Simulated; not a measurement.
**Geometry relaxation of TiO2 (part 1 of 3)**

TiO2 (30 atoms in the cell), computed with DFT PBEsol, scalar-relativistic, plane waves, PAW, no spin polarisation.

The structure derives from a Materials Project entry. It belongs to a series of runs on one base structure; here: the perfect supercell shaken and relaxed. Figures and captions count atoms from 1; the log counts them from 0 in places.

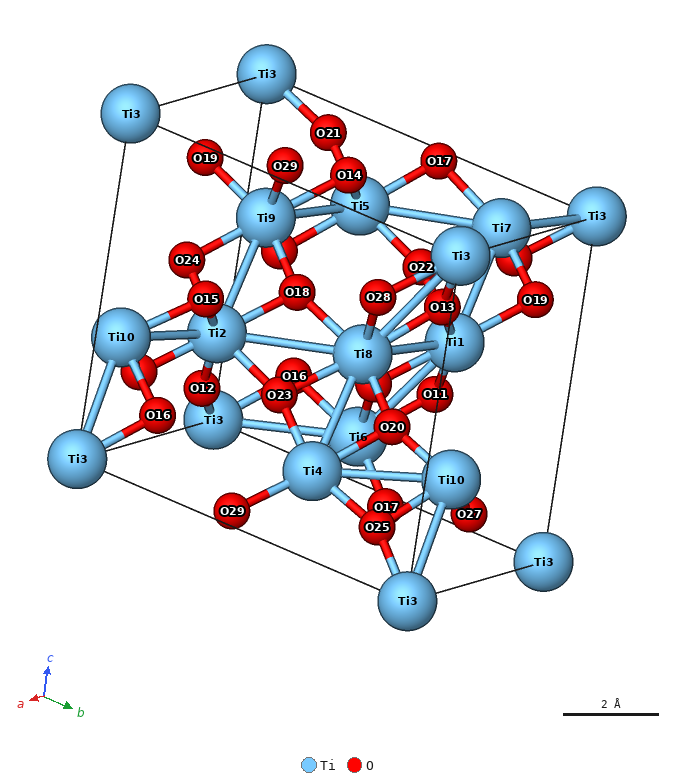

The input geometry (ball-and-stick view of the cell of the calculation, seen slightly off an axis; atoms are numbered from 1 in the order of the input). An atom can appear more than once, as a periodic image. Near neighbours in the periodic cell (some may lie outside the picture): Ti has 6 O at 1.78 to 2.09 Å and 4 Ti at 2.94 to 3.14 Å; O has 3 Ti at 1.78 to 2.09 Å.

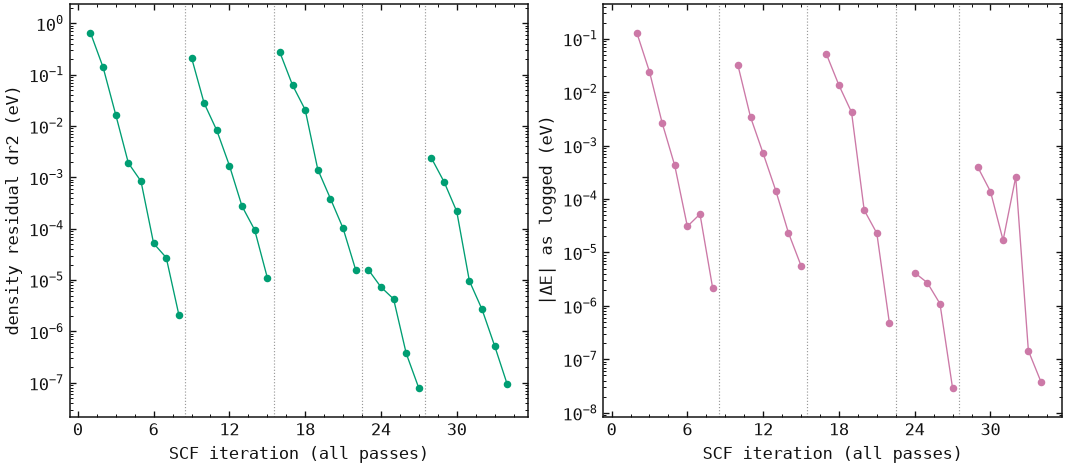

Convergence of the self-consistent field: density residual dr2 and size of the energy change against the SCF iteration. The dotted lines part the SCF passes of the relaxation: geometry steps, rejected trials and re-solves on a re-selected basis. The 5 passes take 5 to 8 iterations each, 34 in all.

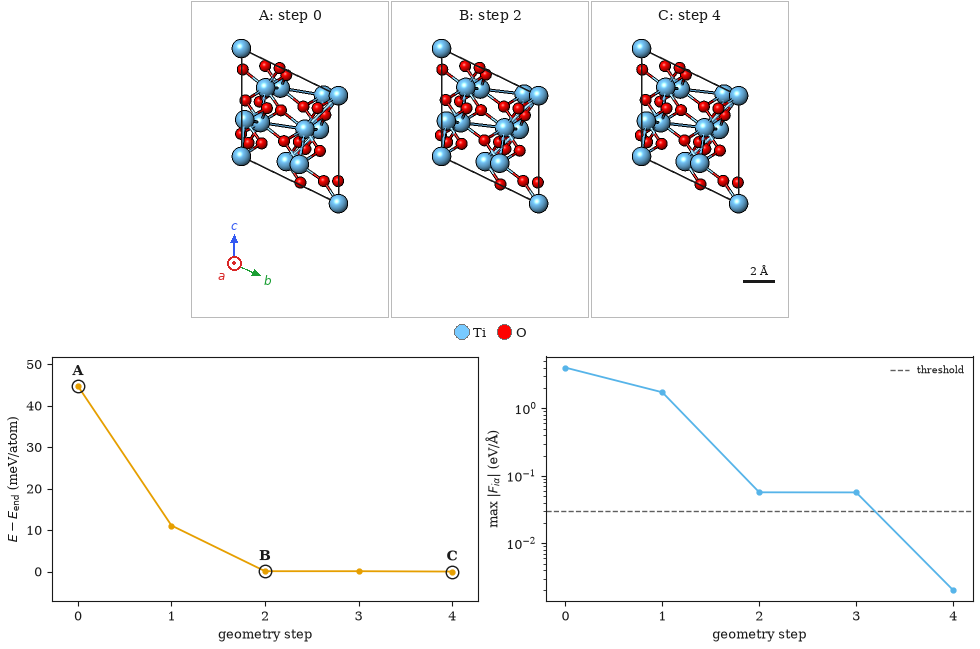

Frames of the relaxation (ball-and-stick view of the cell of the calculation, along the a axis) above the curves, on which the letters mark them (the first geometry is step 0 here and step 1 in the log).

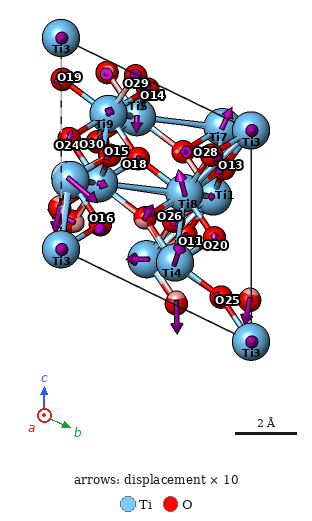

Start (faint) and end (solid) with the displacements as pink arrows, magnified 10 times (ball-and-stick view of the cell of the calculation, along the a axis). The energy falls by 44.7 meV per atom in 4 geometry steps. The largest force component goes from 4 to 0.002 eV/Å. Ti10 moves most: 0.14 Å. By element the largest moves are Ti 0.14 Å, O 0.12 Å. The cell doesn't change. Distances before and after: Ti7–O27 2.086 → 1.928 Å, Ti10–O20 1.779 → 1.928 Å, Ti6–O17 1.787 → 1.928 Å, Ti3–O12 2.036 → 1.928 Å. Among the angles that change: Ti2–O27–Ti10 107.2° → 102.2°, Ti1–O22–Ti5 160.0° → 155.6°, Ti4–O29–Ti9 97.9° → 102.2°. The space group (tolerance 0.01 Å) goes from P1 (No. 1) to I4_1/amd (No. 141). (Atoms are counted from 1 in the order of the input.)

These pictures come from the run below.

**Input file**
```yaml
crystal:
  lattice:
    - [5.6531883446, 1.8843961149, -4.7791527478]
    - [-1.8843961149, 5.6531883446, 4.7791527478]
    - [1.8843961149, -5.6531883446, 4.7791527478]
  atoms:
    - { symbol: Ti, position: [0.405178899, 0.8025476026, 0.6015658092] }
    - { symbol: Ti, position: [0.5960726015, 0.1938462411, 0.3992376126] }
    - { symbol: Ti, position: [-0.0086988405, 0.9981912598, -0.0004997272] }
    - { symbol: Ti, position: [0.7842855486, 0.5951059173, 0.1866826142] }
    - { symbol: Ti, position: [0.204032179, 0.3996795927, 0.8085458473] }
    - { symbol: Ti, position: [0.1153638697, 0.4617285643, 0.1552314196] }
    - { symbol: Ti, position: [0.2928788942, 0.8437153218, 0.9365158942] }
    - { symbol: Ti, position: [0.6935572015, 0.6531094684, 0.5385764617] }
    - { symbol: Ti, position: [0.5018762199, 0.2474625531, 0.7449766402] }
    - { symbol: Ti, position: [0.8933837686, 0.0331449934, 0.355010413] }
    - { symbol: O, position: [0.102223643, 0.6574425431, 0.3566166709] }
    - { symbol: O, position: [0.3139831105, 0.0713633273, 0.157134544] }
    - { symbol: O, position: [0.70454178, 0.8626864416, 0.7624483703] }
    - { symbol: O, position: [0.4926758957, 0.4602797247, 0.9545672059] }
    - { symbol: O, position: [0.9041824259, 0.2607590522, 0.561238835] }
    - { symbol: O, position: [0.9915009719, 0.2073080422, 0.2121332209] }
    - { symbol: O, position: [0.2106957995, 0.6063520077, 0.0233164558] }
    - { symbol: O, position: [0.6013734522, 0.4056527194, 0.6053749652] }
    - { symbol: O, position: [0.4030650163, 0.012252879, 0.8111725581] }
    - { symbol: O, position: [0.7982997733, 0.8069559019, 0.404003343] }
    - { symbol: O, position: [0.1111820889, 0.2432761683, 0.9448924086] }
    - { symbol: O, position: [0.3047347439, 0.6365719975, 0.7402158243] }
    - { symbol: O, position: [0.7020987043, 0.4371799881, 0.3331647705] }
    - { symbol: O, position: [0.4981649334, 0.0399402371, 0.5367787491] }
    - { symbol: O, position: [0.902848273, 0.8470360853, 0.1423359237] }
    - { symbol: O, position: [0.4043293673, 0.5902781499, 0.3935037114] }
    - { symbol: O, position: [0.6110579669, 0.9949105942, 0.2073753615] }
    - { symbol: O, position: [-0.0007191545, 0.7843728368, 0.7920485289] }
    - { symbol: O, position: [0.8070665963, 0.3920583397, 0.9904226366] }
    - { symbol: O, position: [0.1933716981, 0.1865280736, 0.5886886377] }
basis:
  ecutwfc: 420
  xc_grid: 2
kpoints:
  mp_grid: { grid: [2, 2, 2], shift: [0.5, 0.5, 0.5] }
hamiltonian:
  xc: pbesol
scf:
  occupations: { method: gaussian, width: 0.02 }
output:
  forces: true
  stress: false
  eigenvalues: true
relax:
  adjacent_minimum: "off"
  f_tol: 0.03
  max_steps: 25
```

Launch command:
```bash
dft run input.yaml --threads 8 --pin off --max-ram 16384MiB --backend cpu --events-out ev --progress --plain --runs-dir out
```

**What the program printed**
```
Engine: dft, aarch64-unknown-linux-gnu
Pseudopotentials: kind: paw
Pseudopotential: Ti, paw, valence charge 12, recommended cutoff 420 eV (normal), Ti.paw
Pseudopotential: O, paw, valence charge 6, recommended cutoff 420 eV (normal), O.paw
Functional definition: PBEsol
  exchange = pbesol_x
  correlation = pbesol_c
Crystal: 30 atoms, lattice volume = 339.411 Å³
Basis set: ecut = 420 eV, 6639 PW (Γ), exchange–correlation on 108×108×108 points (8 copies of the dense FFT grid, shifted against one another)
Bands: 150, of which v1, the nominal top of the filled ones, is band 120 counted from 1 (119 counted from 0)
Symmetry: 1 space group operations
Space group: P1 (ITA 1), of the structure as read, at distance tolerance 7.0e-5 Å
k-points: 4 of 8 (time reversal used)
Non-local potential: Ti, projectors of the file, l = 0: 3, l = 1: 2, l = 2: 3, l = 3: 1
Non-local potential: O, projectors of the file, l = 0: 2, l = 1: 2, l = 2: 1
PAW form: soft (Blöchl's): semilocal exchange-correlation on the pseudo side does not see the compensation charge
PAW frozen core: Ti, regenerated for the run's functional, and the local potential with it (the file was generated under x = pbe(κ = 0.804, μ = 0.2195149727645171), c = pbe(β = 0.06672455060314922))
PAW frozen core: O, regenerated for the run's functional, and the local potential with it (the file was generated under x = pbe(κ = 0.804, μ = 0.2195149727645171), c = pbe(β = 0.06672455060314922))
PAW one-centre angular grid: Ti, 590 points (default); XC on 64 Gauss nodes
PAW one-centre angular grid: O, 110 points (default); XC on 64 Gauss nodes
Initial density: superposition of atomic densities (neutral atoms: chi_scale 0, normalization atom), corrected by the library's trained network
Initial wavefunctions: pseudopotential atomic-orbital guess
Functional: x = pbesol(κ = 0.804, μ = 0.12345679012345678), c = pbesol(β = 0.046)
SCF iter   1: F=—  HF=-35997.464080 eV  |F-HF|=—  |Δ(HF+E_count)|=         —  Δρ=1.59e-2  dr2=6.52e-1  ethr=1.77e-3  ⟨swp⟩=5.0  Hψ=2278  notcnv=0  defer=35
preconditioner: auto → Resta (q_TF=auto, 2.575 Å⁻¹)  ε∞=8.1  [insulator: Δε(μ)=1.928 eV  Ē_g=9.601 eV  σ=0.020 eV  W_gap=1.00  n_scr=86 (ndim 8)  ℏωp=25.5 eV  f_vac=0.098  D(μ)=0.00/eV (n_scr^D=0)  ε∞_Penn≈8.1]
SCF iter   2: F=—  HF=-35997.334607 eV  |F-HF|=—  |Δ(HF+E_count)|=   1.29e-1  Δρ=6.66e-3  dr2=1.39e-1  ethr=2.72e-4  ⟨swp⟩=2.0  Hψ=992  notcnv=0  defer=99
SCF iter   3: F=—  HF=-35997.310438 eV  |F-HF|=—  |Δ(HF+E_count)|=   2.42e-2  Δρ=2.51e-3  dr2=1.66e-2  ethr=5.80e-5  ⟨swp⟩=3.0  Hψ=773  notcnv=0  defer=99
SCF iter   4: F=—  HF=-35997.307761 eV  |F-HF|=—  |Δ(HF+E_count)|=   2.68e-3  Δρ=7.61e-4  dr2=1.90e-3  ethr=6.93e-6  ⟨swp⟩=2.0  Hψ=881  notcnv=0  defer=99
SCF iter   5: F=—  HF=-35997.308185 eV  |F-HF|=—  |Δ(HF+E_count)|=   4.25e-4  Δρ=4.94e-4  dr2=8.39e-4  ethr=7.93e-7  ⟨swp⟩=2.0  Hψ=819  notcnv=0  defer=99
SCF iter   6: F=—  HF=-35997.308155 eV  |F-HF|=—  |Δ(HF+E_count)|=   3.07e-5  Δρ=1.17e-4  dr2=5.18e-5  ethr=3.50e-7  ⟨swp⟩=2.0  Hψ=745  notcnv=0  defer=99
SCF iter   7: F=—  HF=-35997.308207 eV  |F-HF|=—  |Δ(HF+E_count)|=   5.22e-5  Δρ=8.77e-5  dr2=2.73e-5  ethr=9.37e-9  ⟨swp⟩=10.0  Hψ=2618  notcnv=0
SCF iter   8: F=-35997.308209 eV  HF=-35997.308209 eV  |F-HF|=1.88e-8  |Δ(HF+E_count)|=   2.18e-6  Δρ=2.44e-5  dr2=2.10e-6  ethr=9.37e-9  ⟨swp⟩=5.0  Hψ=2144  notcnv=0
SCF 1 converged in 8 iterations: F = -35997.308209 eV  dr2 = 2.10e-6
  greatest PAW one-centre occupation: 0.999 electrons in one spin orbital (limit 2), on the Ti atom at site 1 (counted from 0), in its partial waves of l = 0
relax step   1: F+E_penalty+E_count = -35997.30820912 eV  Δ(F+E_penalty+E_count) = +0.000e0 eV  max|allowed force component| = 4.023e0 eV/Å  Δτ_max = 0.0000 Å  (8 SCF iters, dr2 threshold 2.25e-5 eV, accepted)
Initial density: handed on by an earlier stage of this run
Initial wavefunctions: those handed on with the density
iter 1 solved again at ethr=8.94e-5 eV; its pass at ethr=3.10e-3 eV (dr2=2.15e-1 eV) is discarded
SCF iter   1: F=—  HF=-35998.353165 eV  |F-HF|=—  |Δ(HF+E_count)|=         —  Δρ=8.28e-3  dr2=2.15e-1  ethr=8.94e-5  ⟨swp⟩=1.5  Hψ=1735  notcnv=0  defer=93
preconditioner: auto → Resta (q_TF=auto, 2.575 Å⁻¹)  ε∞=7.9  [insulator: Δε(μ)=2.295 eV  Ē_g=9.700 eV  σ=0.020 eV  W_gap=1.00  n_scr=86 (ndim 8)  ℏωp=25.5 eV  f_vac=0.094  D(μ)=0.00/eV (n_scr^D=0)  ε∞_Penn≈7.9]
SCF iter   2: F=—  HF=-35998.320952 eV  |F-HF|=—  |Δ(HF+E_count)|=   3.22e-2  Δρ=3.61e-3  dr2=2.78e-2  ethr=8.94e-5  ⟨swp⟩=4.2  Hψ=813  notcnv=0  defer=93
SCF iter   3: F=—  HF=-35998.317518 eV  |F-HF|=—  |Δ(HF+E_count)|=   3.43e-3  Δρ=1.91e-3  dr2=8.22e-3  ethr=1.16e-5  ⟨swp⟩=2.0  Hψ=834  notcnv=0  defer=93
SCF iter   4: F=—  HF=-35998.316804 eV  |F-HF|=—  |Δ(HF+E_count)|=   7.14e-4  Δρ=6.16e-4  dr2=1.70e-3  ethr=3.42e-6  ⟨swp⟩=2.0  Hψ=785  notcnv=0  defer=93
SCF iter   5: F=—  HF=-35998.316660 eV  |F-HF|=—  |Δ(HF+E_count)|=   1.44e-4  Δρ=2.49e-4  dr2=2.74e-4  ethr=7.07e-7  ⟨swp⟩=2.0  Hψ=747  notcnv=0  defer=93
SCF iter   6: F=—  HF=-35998.316683 eV  |F-HF|=—  |Δ(HF+E_count)|=   2.34e-5  Δρ=1.60e-4  dr2=9.49e-5  ethr=4.17e-8  ⟨swp⟩=9.8  Hψ=2808  notcnv=0
SCF iter   7: F=-35998.316687 eV  HF=-35998.316689 eV  |F-HF|=1.36e-6  |Δ(HF+E_count)|=   5.66e-6  Δρ=4.86e-5  dr2=1.12e-5  ethr=3.95e-8  ⟨swp⟩=6.0  Hψ=1953  notcnv=0
SCF 2 converged in 7 iterations: F = -35998.316687 eV  dr2 = 1.12e-5
relax step   2: F+E_penalty+E_count = -35998.31668727 eV  Δ(F+E_penalty+E_count) = -1.008e0 eV  max|allowed force component| = 1.734e0 eV/Å  Δτ_max = 0.0694 Å  (7 SCF iters, dr2 threshold 1.00e-4 eV, accepted)
SCF iter   1: F=—  HF=-35998.716999 eV  |F-HF|=—  |Δ(HF+E_count)|=         —  Δρ=1.01e-2  dr2=2.70e-1  ethr=1.34e-3  ⟨swp⟩=4.0  Hψ=1170  notcnv=0  defer=96
preconditioner: auto → Resta (q_TF=auto, 2.575 Å⁻¹)  ε∞=7.9  [insulator: Δε(μ)=2.349 eV  Ē_g=9.694 eV  σ=0.020 eV  W_gap=1.00  n_scr=86 (ndim 8)  ℏωp=25.5 eV  f_vac=0.096  D(μ)=0.00/eV (n_scr^D=0)  ε∞_Penn≈7.9]
SCF iter   2: F=—  HF=-35998.664933 eV  |F-HF|=—  |Δ(HF+E_count)|=   5.21e-2  Δρ=5.14e-3  dr2=6.23e-2  ethr=1.12e-4  ⟨swp⟩=3.0  Hψ=1016  notcnv=0  defer=96
SCF iter   3: F=—  HF=-35998.651385 eV  |F-HF|=—  |Δ(HF+E_count)|=   1.35e-2  Δρ=2.64e-3  dr2=2.07e-2  ethr=2.59e-5  ⟨swp⟩=3.0  Hψ=780  notcnv=0  defer=96
SCF iter   4: F=—  HF=-35998.647172 eV  |F-HF|=—  |Δ(HF+E_count)|=   4.21e-3  Δρ=6.28e-4  dr2=1.42e-3  ethr=8.61e-6  ⟨swp⟩=2.0  Hψ=873  notcnv=0  defer=96
SCF iter   5: F=—  HF=-35998.647109 eV  |F-HF|=—  |Δ(HF+E_count)|=   6.21e-5  Δρ=3.38e-4  dr2=3.85e-4  ethr=5.91e-7  ⟨swp⟩=2.0  Hψ=797  notcnv=0  defer=96
SCF iter   6: F=—  HF=-35998.647132 eV  |F-HF|=—  |Δ(HF+E_count)|=   2.29e-5  Δρ=1.74e-4  dr2=1.02e-4  ethr=1.61e-7  ⟨swp⟩=2.0  Hψ=778  notcnv=0  defer=96
SCF iter   7: F=-35998.647133 eV  HF=-35998.647133 eV  |F-HF|=3.95e-7  |Δ(HF+E_count)|=   4.72e-7  Δρ=5.80e-5  dr2=1.58e-5  ethr=4.17e-8  ⟨swp⟩=9.0  Hψ=2582  notcnv=0
SCF 3 converged in 7 iterations: F = -35998.647133 eV  dr2 = 1.58e-5
  greatest PAW one-centre occupation: 0.999 electrons in one spin orbital (limit 2), on the Ti atom at site 7 (counted from 0), in its partial waves of l = 0
relax step   3: F+E_penalty+E_count = -35998.64713325 eV  Δ(F+E_penalty+E_count) = -3.304e-1 eV  max|allowed force component| = 5.701e-2 eV/Å  Δτ_max = 0.0756 Å  (7 SCF iters, dr2 threshold 1.00e-4 eV, accepted)
iter 1 solved again at ethr=6.62e-9 eV; its pass at ethr=3.10e-3 eV (dr2=1.59e-5 eV) is discarded
```

Cost: a run of the PBEsol relaxation behind this (30 atoms in its input) took 43 s of wall time on 8 threads of Arm Neoverse N1, with a peak memory of 1.2 GiB. The host was shared, so the time is rough. The program was a development build.
